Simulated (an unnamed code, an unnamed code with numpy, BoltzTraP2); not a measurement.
# SnS: Seebeck coefficient, 600 K against p-type doping, fitted and tested on a withheld row

System: SnS, 2 Sn and 2 S in the cell. Cell as run: a = 4.057, b = 4.057, c = 10.935 Å, angles 81.9, 89.2, 90.0°, 4 atoms. From the study “Band extrema and thermoelectric coefficients of SnS”.

Method: DFT PBEsol, scalar-relativistic, plane waves, PAW (unnamed code). Settings shared by all rows: cutoff 420 eV. The order of the valleys is fragile: by their volume potentials in PBEsol the Z valley drops below the k = (0, 0.4, 0.24) valley at a volume change of about -0.8 %. Semilocal functionals usually give gaps that are too small, and light masses that are too light along with them. Spin–orbit coupling is left out, which can shift and split bands of the heavier elements.

Boltzmann transport in rigid bands with a constant relaxation time, without phonon drag. Mean of the diagonal.

The table, with one value held back:

```
p-type doping (cm⁻³)  Seebeck coefficient, 600 K (μV/K)
            1.000e17                              720.2
            1.000e18                              522.4
            3.000e18                              427.7
            1.000e19                                  ?
            3.000e19                              229.2
            1.000e20                              128.3
            1.000e21                               52.3
```

Q: Fit the rows given and predict the Seebeck coefficient, 600 K at p-type doping = 1.000e19 cm⁻³.

**Law.** For a non-degenerate semiconductor the Seebeck coefficient moves by (k/e) ln 10 = 198 μV/K for each decade of carriers, a straight line in log10 n. Only rows with |S| over 200 μV/K (a picked bound, near the onset of degeneracy) and past any maximum of |S| are used. In symbols, S = c0 + c1 log10 n, with Seebeck coefficient, 600 K in μV/K.

**Fit.** Least squares on 4 rows: the means are 18.2385 for log10 n and 474.875 for the value; the sums about the means are Sxx = 3.18153 and Sxy = -630.689. So c1 = Sxy/Sxx = -198.235 and c0 = 474.875 − c1 × 18.2385 = 4090.38.

```
p-type doping (cm⁻³)  log10 n  computed     fit  computed − fit
            1.000e17       17     720.2  720.38           -0.18
            1.000e18       18     522.4  522.15            0.25
            3.000e18   18.477     427.7  427.59            0.11
            3.000e19   19.477     229.2  229.36           -0.16
```

The slope is -198 μV/K a decade, 100 % of the non-degenerate 198.

**Prediction.** At p-type doping = 1.000e19 cm⁻³, log10 n = 19, so the law predicts 323.91 μV/K. The computed value is 323.9 μV/K, within one unit of its last digit of the prediction. The row lies between fitted rows, so this is an interpolation. The miss is of the size of the rounding of the printed values.

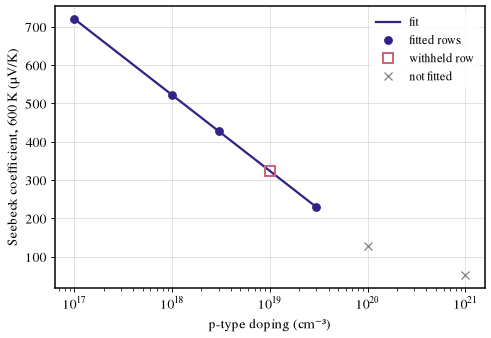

The rows, the fitted law and the withheld row.

Wall times in the study that this comes from, which may hold more runs than are used here (unnamed code, PBEsol, SnS, 4 atoms, cutoff 420 eV), all on 2 threads of Intel Xeon Platinum 8375C at 2.90GHz (Ice Lake), shared host:

| run | k-mesh | dense mesh | runs | wall time |
| --- | --- | --- | --- | --- |
| SCF | 4×4×2 | – | 1 | 2.1 s |
| cell relaxation | 8×8×4 | – | 2 | 33 to 79 s each |
| SCF, dense-mesh levels and bands, from a saved state | 8×8×4 | 12×12×4 | 1 | 32 s |
| SCF and states at listed k-points, from a saved state | 8×8×4 | – | 3 | 17 to 29 s each |

[Launcher and loader lines and one remark on files are left out of these logs.]

[Logs are printed without paths, hosts, clocks, repeated set-up lines and the standing remarks that a program may print on its own settings, such as how far it seeks lower states.]

[Hosts, paths, dates, database ids (printed as entryN), source tags and the programs' standing remarks are cut or masked in the printed files.]
